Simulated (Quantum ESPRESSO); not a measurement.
# Fixed-spin-moment curve of MnAu4

Aim: the energy of MnAu4 as a function of the total spin moment of its primitive cell.

Calculated with Quantum ESPRESSO 7.5; PBEsol; plane waves with GBRV 1.5 PBEsol potentials, no spin-orbit coupling.

## 1. Starting point

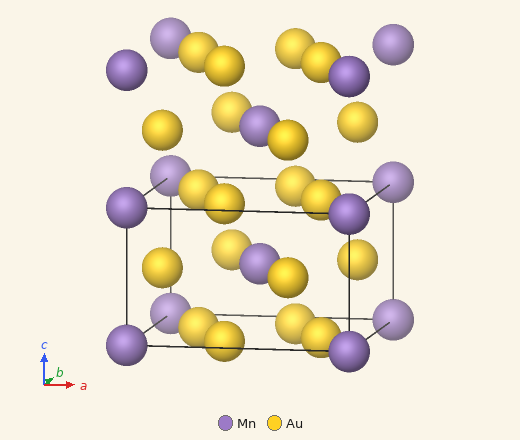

Start, viewed slightly off an axis; manganese light purple, gold yellow. 1×1×2 cells are drawn. This picture shows the conventional cell, with its axes. Some periodic images of atoms are drawn too.

The cell comes from Materials Project 2023-11-01, a database of computed structures, and need not be the stable phase.

## 2. The free run

Input file pw.in:

```
&CONTROL
  calculation = 'scf'
  prefix = 'pwscf'
  outdir = './tmp'
  pseudo_dir = './pseudo'
  disk_io = 'nowf'
/
&SYSTEM
  ibrav = 0
  nat = 5
  ntyp = 2
  ecutwfc = 40
  ecutrho = 280
  nbnd = 41
  occupations = 'smearing'
  smearing = 'fd'
  degauss = 0.00734986
  nspin = 2
  starting_magnetization(1) = 0.2333
  starting_magnetization(2) = 0
/
&ELECTRONS
  conv_thr = 1d-08
  electron_maxstep = 150
  mixing_beta = 0.3
/
ATOMIC_SPECIES
Mn     54.9380 mn_pbesol_v1.5.uspp.F.UPF
Au    196.9666 au_pbesol_v1.uspp.F.UPF
CELL_PARAMETERS bohr
  -6.1704785857    6.1704785857    3.7814528643
   6.1704785857   -6.1704785857    3.7814528643
   6.1704785857    6.1704785857   -3.7814528643
ATOMIC_POSITIONS crystal
Mn      0.0000000000    0.0000000000    0.0000000000
Au      0.6015449600    0.7953882600    0.3969332300
Au      0.7953882600    0.3984550400    0.1938433000
Au      0.2046117400    0.6015449600    0.8061567000
Au      0.3984550400    0.2046117400    0.6030667700
K_POINTS automatic
8 8 8 0 0 0
```

The run is started by

```bash
> OMP_NUM_THREADS=1 mpirun -n 4 pw.x -nk 4 -in pw.in > pw.out
```

The log of the run:

```text
Program PWSCF v.7.5 starts

     Message from routine setup:
     using ibrav=0 with symmetry is DISCOURAGED, use correct ibrav instead

     K-points division:     npool     =       4
     Subspace diagonalization in iterative solution of the eigenvalue problem:

     G-vector sticks info
     --------------------
     sticks:   dense  smooth     PW     G-vecs:    dense   smooth      PW
     Sum        1479     841    289                45561    19659    4013

     Using Slab Decomposition

     bravais-lattice index     =            0
     lattice parameter (alat)  =       9.5105  a.u.
     unit-cell volume          =     575.9123 (a.u.)^3
     number of atoms/cell      =            5
     number of atomic types    =            2
     number of electrons       =        59.00
     number of Kohn-Sham states=           41
     kinetic-energy cutoff     =      40.0000  Ry
     charge density cutoff     =     280.0000  Ry
     scf convergence threshold =      1.0E-08
     mixing beta               =       0.3000
     number of iterations used =            8  plain     mixing
     Exchange-correlation= SLA  PW   PSX  PSC
                           (   1   4  10   8   0   0   0)

     celldm(1)=   9.510468  celldm(2)=   0.000000  celldm(3)=   0.000000
     celldm(4)=   0.000000  celldm(5)=   0.000000  celldm(6)=   0.000000

     crystal axes: (cart. coord. in units of alat)
               a(1) = (  -0.648809   0.648809   0.397610 )
               a(2) = (   0.648809  -0.648809   0.397610 )
               a(3) = (   0.648809   0.648809  -0.397610 )

     reciprocal axes: (cart. coord. in units 2 pi/alat)
               b(1) = ( -0.000000  0.770643  1.257515 )
               b(2) = (  0.770643 -0.000000  1.257515 )
               b(3) = (  0.770643  0.770643  0.000000 )

     PseudoPot. # 1 for Mn read from file:
     mn_pbesol_v1.5.uspp.F.UPF
     Pseudo is Ultrasoft + core correction, Zval = 15.0
     Generated by new atomic code, or converted to UPF format
     Using radial grid of  859 points,  6 beta functions with:
                l(1) =   0
                l(2) =   0
                l(3) =   1
                l(4) =   1
                l(5) =   2
                l(6) =   2
     Q(r) pseudized with  8 coefficients,  rinner =    0.950   0.950   0.950
                                                       0.950   0.950

     PseudoPot. # 2 for Au read from file:
     au_pbesol_v1.uspp.F.UPF
     Pseudo is Ultrasoft + core correction, Zval = 11.0
     Generated by new atomic code, or converted to UPF format
     Using radial grid of  985 points,  7 beta functions with:
                l(1) =   0
                l(2) =   0
                l(3) =   1
                l(4) =   1
                l(5) =   2
                l(6) =   2
                l(7) =   3
     Q(r) pseudized with  6 coefficients,  rinner =    1.900   1.900   1.900
                                                       1.900   1.900   1.900
                                                       1.900

     atomic species   valence    mass     pseudopotential
     Mn               15.00    54.93800     Mn( 1.00)
     Au               11.00   196.96660     Au( 1.00)

     Starting magnetic structure
     atomic species   magnetization
     Mn              0.233
     Au              0.000

      8 Sym. Ops., with inversion, found

   Cartesian axes

     site n.     atom                  positions (alat units)
         1        Mn     tau(   1) = (   0.0000000   0.0000000   0.0000000  )
         2        Au     tau(   2) = (   0.3833012   0.1317666   0.3976096  )
         3        Au     tau(   3) = (  -0.1317666   0.3833012   0.3976096  )
         4        Au     tau(   4) = (   0.7805758   0.2655079   0.0000000  )
         5        Au     tau(   5) = (   0.2655079   0.5170426   0.0000000  )

     number of k points=    78  Fermi-Dirac smearing, width (Ry)=  0.0073
                       cart. coord. in units 2pi/alat
        k(    1) = (   0.0000000   0.0000000   0.0000000), wk =   0.0019531
        k(    2) = (   0.0963303   0.0963303   0.0000000), wk =   0.0078125
        k(    3) = (   0.1926607   0.1926607   0.0000000), wk =   0.0078125
        k(    4) = (   0.2889910   0.2889910   0.0000000), wk =   0.0078125
        k(    5) = (  -0.3853213  -0.3853213   0.0000000), wk =   0.0039062
        [... 73 further k-points ...]

     Dense  grid:    45561 G-vectors     FFT dimensions: (  54,  54,  54)

     Smooth grid:    19659 G-vectors     FFT dimensions: (  40,  40,  40)

     Check: negative core charge=   -0.000009
     Generating pointlists ...
     new r_m :   0.2342 (alat units)  2.2274 (a.u.) for type    1
     new r_m :   0.2335 (alat units)  2.2206 (a.u.) for type    2

     Initial potential from superposition of free atoms

     starting charge      58.4995, renormalised to      59.0000
     Starting wfcs are   49 randomized atomic wfcs

     Self-consistent Calculation

     iteration #  1     ecut=    40.00 Ry     beta= 0.30
     Davidson diagonalization with overlap
     ethr =  1.00E-02,  avg # of iterations =  3.3

     total energy              =    -669.36761198 Ry
     estimated scf accuracy    <       2.22665972 Ry

     total magnetization       =     3.28 Bohr mag/cell
     absolute magnetization    =     3.43 Bohr mag/cell

     iteration #  2     ecut=    40.00 Ry     beta= 0.30
     Davidson diagonalization with overlap
     ethr =  3.77E-03,  avg # of iterations =  2.1

     total energy              =    -669.27021392 Ry
     estimated scf accuracy    <       8.94305067 Ry

     total magnetization       =     1.62 Bohr mag/cell
     absolute magnetization    =     1.65 Bohr mag/cell

     iteration #  3     ecut=    40.00 Ry     beta= 0.30
     Davidson diagonalization with overlap
     ethr =  3.77E-03,  avg # of iterations =  2.0

     total energy              =    -670.08166387 Ry
     estimated scf accuracy    <       0.04160635 Ry

     total magnetization       =     3.88 Bohr mag/cell
     absolute magnetization    =     4.09 Bohr mag/cell

     [... further iterations left out ...]

     iteration # 13     ecut=    40.00 Ry     beta= 0.30
     Davidson diagonalization with overlap
     ethr =  9.57E-11,  avg # of iterations =  4.8

     negative rho (up, down):  0.000E+00 2.257E-04

     total energy              =    -670.09977968 Ry
     estimated scf accuracy    <       0.00000010 Ry

     total magnetization       =     4.16 Bohr mag/cell
     absolute magnetization    =     4.49 Bohr mag/cell

     iteration # 14     ecut=    40.00 Ry     beta= 0.30
     Davidson diagonalization with overlap
     ethr =  9.57E-11,  avg # of iterations =  2.0

     negative rho (up, down):  0.000E+00 2.253E-04

     total energy              =    -670.09977969 Ry
     estimated scf accuracy    <       0.00000004 Ry

     total magnetization       =     4.16 Bohr mag/cell
     absolute magnetization    =     4.49 Bohr mag/cell

     iteration # 15     ecut=    40.00 Ry     beta= 0.30
     Davidson diagonalization with overlap
     ethr =  7.51E-11,  avg # of iterations =  2.1

     negative rho (up, down):  0.000E+00 2.254E-04

     total energy              =    -670.09977971 Ry
     estimated scf accuracy    <       0.00000002 Ry

     total magnetization       =     4.16 Bohr mag/cell
     absolute magnetization    =     4.49 Bohr mag/cell

     iteration # 16     ecut=    40.00 Ry     beta= 0.30
     Davidson diagonalization with overlap
     ethr =  3.09E-11,  avg # of iterations =  1.5

     negative rho (up, down):  0.000E+00 2.254E-04

     Magnetic moment per site  (integrated on atomic sphere of radius R)
     atom   1 (R=0.234)  charge= 13.6689  magn=  4.0205
     atom   2 (R=0.233)  charge=  9.2722  magn=  0.0254
     atom   3 (R=0.233)  charge=  9.2722  magn=  0.0254
     atom   4 (R=0.233)  charge=  9.2722  magn=  0.0254
     atom   5 (R=0.233)  charge=  9.2722  magn=  0.0254

     End of self-consistent calculation

     Number of k-points >= 100: set verbosity='high' to print the bands.

     the Fermi energy is    14.8023 ev

!    total energy              =    -670.09977971 Ry
     estimated scf accuracy    <          6.2E-10 Ry
     smearing contrib. (-TS)   =      -0.00379295 Ry
     internal energy E=F+TS    =    -670.09598675 Ry

     The total energy is F=E-TS. E is the sum of the following terms:
     one-electron contribution =     -79.61532799 Ry
     hartree contribution      =     100.07188809 Ry
     xc contribution           =    -274.19576967 Ry
     ewald contribution        =    -416.35677718 Ry

     total magnetization       =     4.16 Bohr mag/cell
     absolute magnetization    =     4.49 Bohr mag/cell

     convergence has been achieved in  16 iterations

=------------------------------------------------------------------------------=
   JOB DONE.
=------------------------------------------------------------------------------=
```

The job ended after 2.4 min (4 MPI ranks of Arm Neoverse V1, shared host; peak memory 0.92 GiB; 9.6 min of CPU time).

Spin moment in the atom's sphere by atom:

| atom | spin moment in the atom's sphere (μB) |
| --- | --- |
| Mn1 | 4.02 |
| Au2 | 0.03 |
| Au3 | 0.03 |
| Au4 | 0.03 |
| Au5 | 0.03 |

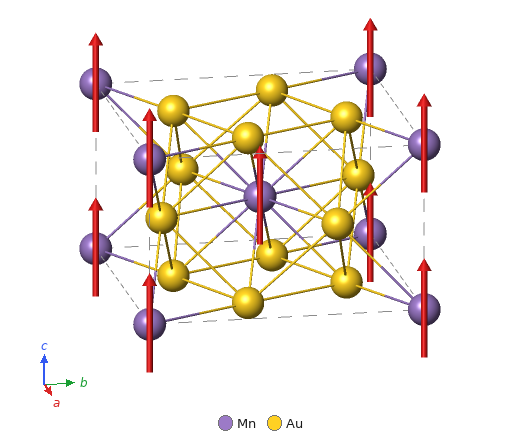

Spin moment in the atom's sphere as arrows, the longest 4.02 μB. Up and down stand for the sign. Arrows give size and sign along the axis of quantisation, drawn up and down the page. Some periodic images of atoms are drawn too.

Numbers from this step:

```yaml
smearing_term_ts: 0.05161 eV
magnetization: 4.16 μB
absolute_magnetization: 4.489 μB
final_state: ferromagnetic
```

## 3. Moment fixed at 0 μB

The two spin channels are filled to separate Fermi energies, so that the total moment meets the target. Half of the up one less the down one is the slope dE/dM.

pw.in, as its differences from that of step 2:

```diff
@@ -13,3 +13,3 @@
   ecutrho = 280
-  nbnd = 41
+  nbnd = 42
   occupations = 'smearing'
@@ -18,4 +18,5 @@
   nspin = 2
-  starting_magnetization(1) = 0.2333
+  starting_magnetization(1) = 0.0117
   starting_magnetization(2) = 0
+  tot_magnetization = 0
 /
```

The log of the run:

```text
     [... lines left out ...]
Program PWSCF v.7.5 starts
     [... lines left out ...]
     number of atoms/cell      =            5
     [... lines left out ...]
     number of electrons       =        59.00 (up:  29.50, down:  29.50)
     number of Kohn-Sham states=           42
     kinetic-energy cutoff     =      40.0000  Ry
     charge density cutoff     =     280.0000  Ry
     scf convergence threshold =      1.0E-08
     [... lines left out ...]
      8 Sym. Ops., with inversion, found
     [... lines left out ...]
     number of k points=    78  Fermi-Dirac smearing, width (Ry)=  0.0073
     [... lines left out ...]
     iteration # 29     ecut=    40.00 Ry     beta= 0.30
     [... lines left out ...]
     Magnetic moment per site  (integrated on atomic sphere of radius R)
     atom   1 (R=0.234)  charge= 13.7557  magn=  0.0002
     atom   2 (R=0.233)  charge=  9.2518  magn= -0.0000
     atom   3 (R=0.233)  charge=  9.2518  magn= -0.0000
     atom   4 (R=0.233)  charge=  9.2518  magn= -0.0000
     atom   5 (R=0.233)  charge=  9.2518  magn= -0.0000
     [... lines left out ...]
     the spin up/dw Fermi energies are    14.6304   14.6305 ev
!    total energy              =    -669.94881979 Ry
     estimated scf accuracy    <          9.2E-09 Ry
     smearing contrib. (-TS)   =      -0.02440932 Ry
     [... lines left out ...]
     total magnetization       =     0.00 Bohr mag/cell
     absolute magnetization    =     0.00 Bohr mag/cell
     convergence has been achieved in  29 iterations
```

Run time: 4.2 min. Hardware: 4 MPI ranks; peak memory 0.93 GiB; 17 min of CPU time.

This step gave:

```
magnetization                                 : 0 μB
absolute magnetization                        : 0 μB
half the difference of the two Fermi energies : -0.1 meV
largest moment                                : 0 μB
```

## 4. Moment fixed at 0.562 μB

pw.in, as its differences from that of step 3:

```diff
@@ -13,3 +13,3 @@
   ecutrho = 280
-  nbnd = 42
+  nbnd = 43
   occupations = 'smearing'
@@ -18,5 +18,5 @@
   nspin = 2
-  starting_magnetization(1) = 0.0117
+  starting_magnetization(1) = 0.0375
   starting_magnetization(2) = 0
-  tot_magnetization = 0
+  tot_magnetization = 0.562
 /
```

The log of the run:

```text
     [... lines left out ...]
Program PWSCF v.7.5 starts
     [... lines left out ...]
     number of atoms/cell      =            5
     [... lines left out ...]
     number of electrons       =        59.00 (up:  29.78, down:  29.22)
     number of Kohn-Sham states=           43
     kinetic-energy cutoff     =      40.0000  Ry
     charge density cutoff     =     280.0000  Ry
     scf convergence threshold =      1.0E-08
     [... lines left out ...]
      8 Sym. Ops., with inversion, found
     [... lines left out ...]
     number of k points=    78  Fermi-Dirac smearing, width (Ry)=  0.0073
     [... lines left out ...]
     iteration # 42     ecut=    40.00 Ry     beta= 0.30
     [... lines left out ...]
     Magnetic moment per site  (integrated on atomic sphere of radius R)
     atom   1 (R=0.234)  charge= 13.7525  magn=  0.7556
     atom   2 (R=0.233)  charge=  9.2527  magn= -0.0290
     atom   3 (R=0.233)  charge=  9.2527  magn= -0.0290
     atom   4 (R=0.233)  charge=  9.2527  magn= -0.0290
     atom   5 (R=0.233)  charge=  9.2527  magn= -0.0290
     [... lines left out ...]
     the spin up/dw Fermi energies are    14.4123   14.8626 ev
!    total energy              =    -669.95379403 Ry
     estimated scf accuracy    <          7.2E-09 Ry
     smearing contrib. (-TS)   =      -0.02201409 Ry
     [... lines left out ...]
     total magnetization       =     0.56 Bohr mag/cell
     absolute magnetization    =     1.05 Bohr mag/cell
     convergence has been achieved in  42 iterations
```

Wall time 6.2 min (4 MPI ranks); peak memory 0.86 GiB; 25 min of CPU time.

Spin moment in the atom's sphere by atom:

| atom | spin moment in the atom's sphere (μB) |
| --- | --- |
| Mn1 | 0.756 |
| Au2 | -0.029 |
| Au3 | -0.029 |
| Au4 | -0.029 |
| Au5 | -0.029 |

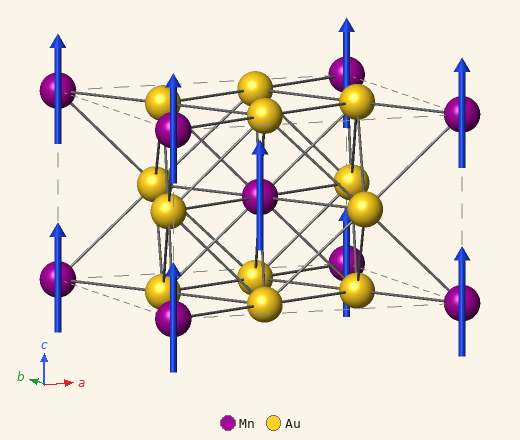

Spin moment in the atom's sphere as arrows, the longest 0.756 μB. Up and down stand for the sign. Arrows give size and sign along the axis of quantisation, drawn up and down the page. Some periodic images of atoms are drawn too.

Numbers from this step:

| Quantity | Value |
| --- | --- |
| magnetization | 0.562 μB |
| absolute magnetization | 1.046 μB |
| half the difference of the two Fermi energies | -225.1 meV |

## 5. Moment fixed at 1.123 μB

pw.in, as its differences from that of step 4:

```diff
@@ -18,5 +18,5 @@
   nspin = 2
-  starting_magnetization(1) = 0.0375
+  starting_magnetization(1) = 0.0749
   starting_magnetization(2) = 0
-  tot_magnetization = 0.562
+  tot_magnetization = 1.123
 /
```

The log of the run:

```text
     [... lines left out ...]
Program PWSCF v.7.5 starts
     [... lines left out ...]
     number of atoms/cell      =            5
     [... lines left out ...]
     number of electrons       =        59.00 (up:  30.06, down:  28.94)
     number of Kohn-Sham states=           43
     kinetic-energy cutoff     =      40.0000  Ry
     charge density cutoff     =     280.0000  Ry
     scf convergence threshold =      1.0E-08
     [... lines left out ...]
      8 Sym. Ops., with inversion, found
     [... lines left out ...]
     number of k points=    78  Fermi-Dirac smearing, width (Ry)=  0.0073
     [... lines left out ...]
     iteration # 64     ecut=    40.00 Ry     beta= 0.30
     [... lines left out ...]
[key lines of the parts left out:]
total energy              =    -669.97276114 Ry
total magnetization       =     1.12 Bohr mag/cell
```

The job ended after 9.6 min (4 MPI ranks; peak memory 0.94 GiB).

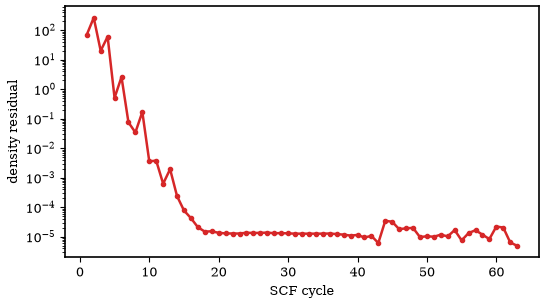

Residual by cycle in this run.

The run was cut off at its time limit.

After 63 cycles the residual stands at 4.9e-6.

## 6. A faulty input

As a test, an input with a fault in it is run.

Input file pw.in:

```
&CONTROL
  calculation = 'scf'
  prefix = 'pwscf'
  outdir = './tmp'
  pseudo_dir = './pseudo'
  disk_io = 'nowf'
/
&SYSTEM
  ibrav = 0
  nat = 5
  ntyp = 2
  encut = 500
  ecutwfc = 40
  ecutrho = 280
  nbnd = 41
  occupations = 'smearing'
  smearing = 'fd'
  degauss = 0.00734986
  nspin = 2
  starting_magnetization(1) = 0.2333
  starting_magnetization(2) = 0
/
&ELECTRONS
  conv_thr = 1d-08
  electron_maxstep = 50
  mixing_beta = 0.3
/
ATOMIC_SPECIES
Mn     54.9380 mn_pbesol_v1.5.uspp.F.UPF
Au    196.9666 au_pbesol_v1.uspp.F.UPF
CELL_PARAMETERS angstrom
  -3.2652766479    3.2652766479    2.0010586799
   3.2652766479   -3.2652766479    2.0010586799
   3.2652766479    3.2652766479   -2.0010586799
ATOMIC_POSITIONS crystal
Mn      0.0000000000    0.0000000000    0.0000000000
Au      0.6015449600    0.7953882600    0.3969332300
Au      0.7953882600    0.3984550400    0.1938433000
Au      0.2046117400    0.6015449600    0.8061567000
Au      0.3984550400    0.2046117400    0.6030667700
K_POINTS automatic
8 8 8 0 0 0
```

The log of the run:

```text
     [... lines left out ...]
Program PWSCF v.7.5 starts
     Error in routine  read_namelists (1):
      bad line in namelist &system: "  encut = 500" (error could be in the previous line)
 %%%%%%%%%%%%%%%%%%%%%%%%%%%%%%%%%%%%%%%%%%%%%%%%%%%%%%%%%%%%%%%%%%%%%%%%%%%%%%
     stopping ...
```

The job ended after 0.5 s (4 MPI ranks; peak memory 0.05 GiB).

The input was rejected at the start.

The program's message: “read_namelists (1): bad line in namelist &system: " encut = 500" (error could be in the previous line)”

The fault put into the input: a keyword of another program.

## 7. All moments

The runs not shown differ in the target, the start and the number of states alone. The point at 4.16 μB is the free run, entered with slope zero.

Table of energy over the lowest by total spin moment:

| total spin moment (μB a cell) | energy over the lowest (meV a cell) |
| --- | --- |
| 0.00 | 2054 |
| 0.56 | 1986 |
| 1.69 | 1391 |
| 2.25 | 969 |
| 2.81 | 533 |
| 3.37 | 187 |
| 3.93 | 15.1 |
| 4.16 | 0 |
| 4.49 | 32.7 |
| 5.05 | 232 |
| 5.62 | 590 |

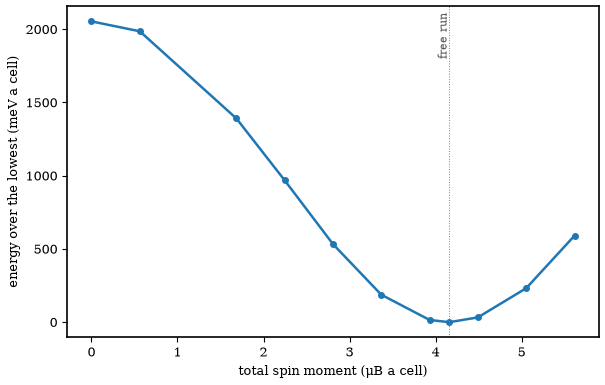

Energy over the lowest, plotted against total spin moment.

Table of dE/dM by total spin moment:

| total spin moment (μB a cell) | dE/dM (meV/μB) |
| --- | --- |
| 0.00 | -0.0647 |
| 0.56 | -225 |
| 1.69 | -691 |
| 2.25 | -793 |
| 2.81 | -727 |
| 3.37 | -475 |
| 3.93 | -133 |
| 4.16 | 0 |
| 4.49 | 197 |
| 5.05 | 505 |
| 5.62 | 771 |

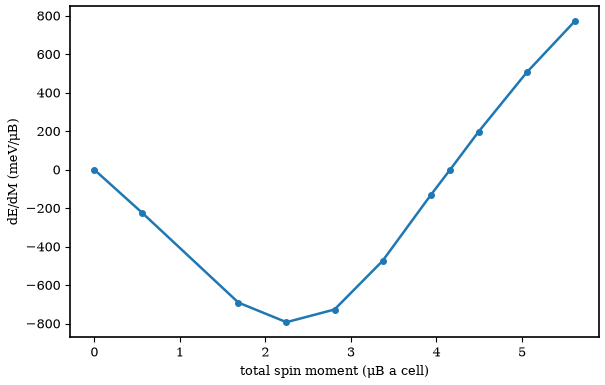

dE/dM against total spin moment.

Table of largest site moment by total spin moment:

| total spin moment (μB a cell) | largest site moment (μB) |
| --- | --- |
| 0.00 | 2.3e-4 |
| 0.56 | 0.756 |
| 1.69 | 2.37 |
| 2.25 | 2.99 |
| 2.81 | 3.45 |
| 3.37 | 3.75 |
| 3.93 | 3.95 |
| 4.16 | 4.02 |
| 4.49 | 4.11 |
| 5.05 | 4.24 |
| 5.62 | 4.36 |

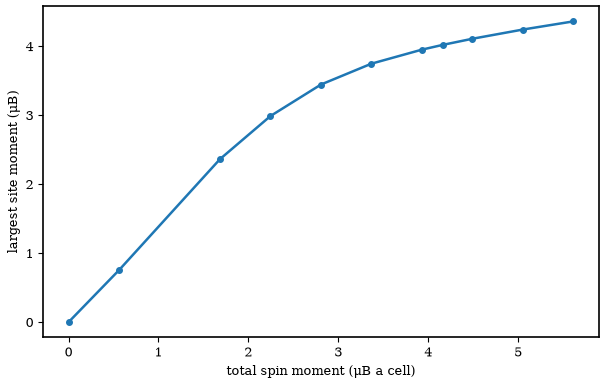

Largest site moment against total spin moment.

## 8. What came out

| Property | Result |
| --- | --- |
| moment of the free run | 4.16 μB a cell |
| energy at zero total moment | 2054 meV a cell over the lowest |
| ΔE/ΔM² from the lowest point to 4.49 and to 3.93 μB | 296 and 289 meV/μB² |

At zero total moment the site moments vanish, so the 2054 meV a cell is the energy of forming them. The points show one minimum alone. No converged point was had at 1.123 μB. The cell holds one seeded atom, so opposed orders, which may lie lower, cannot form in it. Energies are free energies at an electronic temperature of 1160 K, which lowers moments and differences where the moments are itinerant.

[Logs and program files are shortened in this print: banners, set-up blocks, solver, clock and traceback lines can be left out without a mark of their own.]

[Logs are printed without paths, hosts, clocks, repeated set-up lines and the standing remarks that a program may print on its own settings, such as how far it seeks lower states.]

[Hosts, paths, dates, database ids (printed as entryN), source tags and the programs' standing remarks are cut or masked in the printed files.]

[Where a cell is said to come from a database of computed structures, the database is the Materials Project.]
